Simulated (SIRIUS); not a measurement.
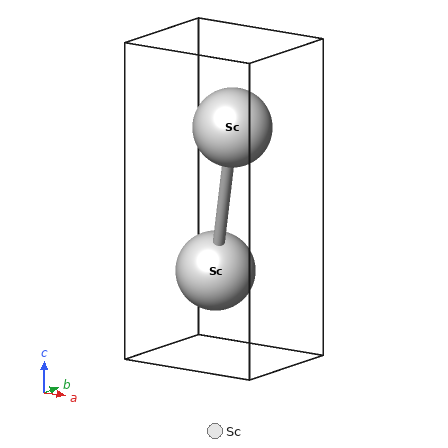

System: Sc, space group P6_3/mmc (No. 194). The picture shows the conventional cell.

Structure:
```xyz
2
Lattice="3.3090 0.0000 0.0000 -1.6545 2.8657 0.0000 0.0000 0.0000 5.2733" Properties=species:S:1:pos:R:3 pbc="T T T"
Sc    1.6545    0.9552    3.9550
Sc    0.0000    1.9105    1.3183
```

How it was computed, with SIRIUS 7.12.0: all-electron LAPW DFT, no spin polarisation; energies at scaled volumes of the given cell, shape and fractions fixed, counted from the fit's minimum, third-order Birch-Murnaghan fit. Level: PBEsol.

k mesh 9×9×5; occupations Fermi–Dirac; smearing width 0.05 eV; potentials all electron FP LAPW; program settings basis apw+lo standard, gk cutoff 3.67 1/bohr, pw cutoff 20 1/bohr.

Predict the energy against volume. The volume takes the values 23.50, 24.00, 24.50, 25.00, 25.50, 26.00, 26.50 Å³/atom.

A third-order Birch–Murnaghan fit gives V0 = 23.69 Å³/atom, B0 = 57.6 GPa and B′ = 3.4. The energy rises from 0.27 meV/atom at volume 23.50 Å³/atom to 50.74 meV/atom at 26.50 Å³/atom.

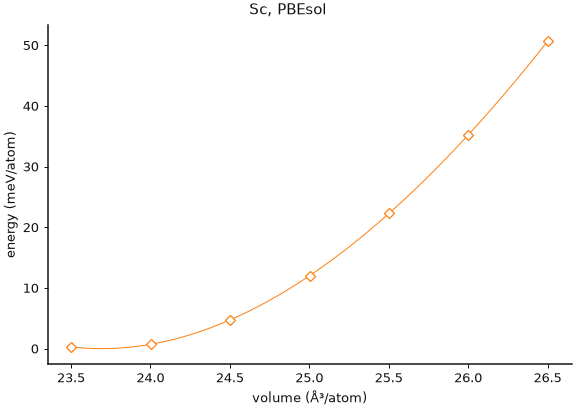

Keep in mind: shape and atomic fractions are frozen while scaling, which makes layered, chain and framework solids too stiff.

Cost: the PBEsol equation of state behind this (2 atoms in its input) took 5.3 min of wall time on one thread of AMD EPYC 7R43 (Zen 3). The host was shared with other jobs, which can slow a run.
